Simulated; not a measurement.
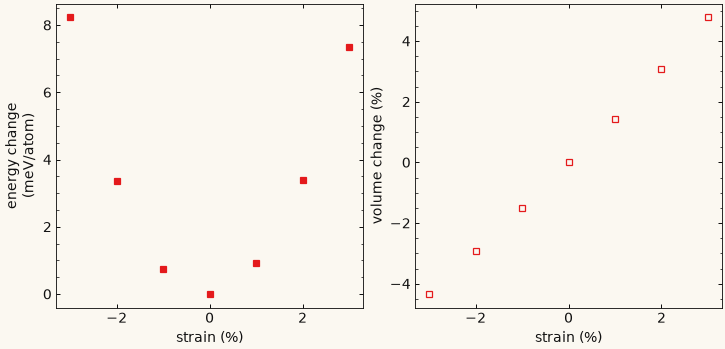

The picture above shows the energy change and volume change against strain for NaTl, space group Fd-3m (No. 227).

Cell as given: a = 5.298 Å, b = 5.298 Å, c = 5.298 Å, α = 60.00°, β = 60.00°, γ = 60.00°; 4 atoms.

How it was computed, with an electronic-structure code: energy, stress and cell of a relaxed crystal along a series of strains, atoms and what the cell freedom names relaxed within the symmetry; plane waves with PAW datasets, Γ-centred k mesh; energies extrapolated to zero smearing. Level: r2SCAN, no spin polarisation.

- wave cutoff: 500 eV
- k mesh: 12×12×12
- occupations: Gaussian
- smearing width: 0.1 eV
- strain kind: biaxial in the ab plane
- cell freedom: length and tilt of c free

Question: Is the given structure stable along this path?

Answer: Yes: the energy rises on both sides of the starting structure, which is therefore a minimum along this path.

Question: What does the volume change do across the range?

Answer: It rises from −4.34 % at strain −3 % to 4.78 % at 3 %.

Question: Is there a gap?

Answer: No, the levels on the k mesh show a metal at every point.

Wall-clock times with 4 atoms in the input: r2SCAN single point, 28 s; r2SCAN cell relaxation (6 runs), 3.3 to 4.9 min each. They ran on one thread of Arm Neoverse V1. This isn't a like-for-like benchmark. The hosts were shared, so the times are rough. The program was a development build.
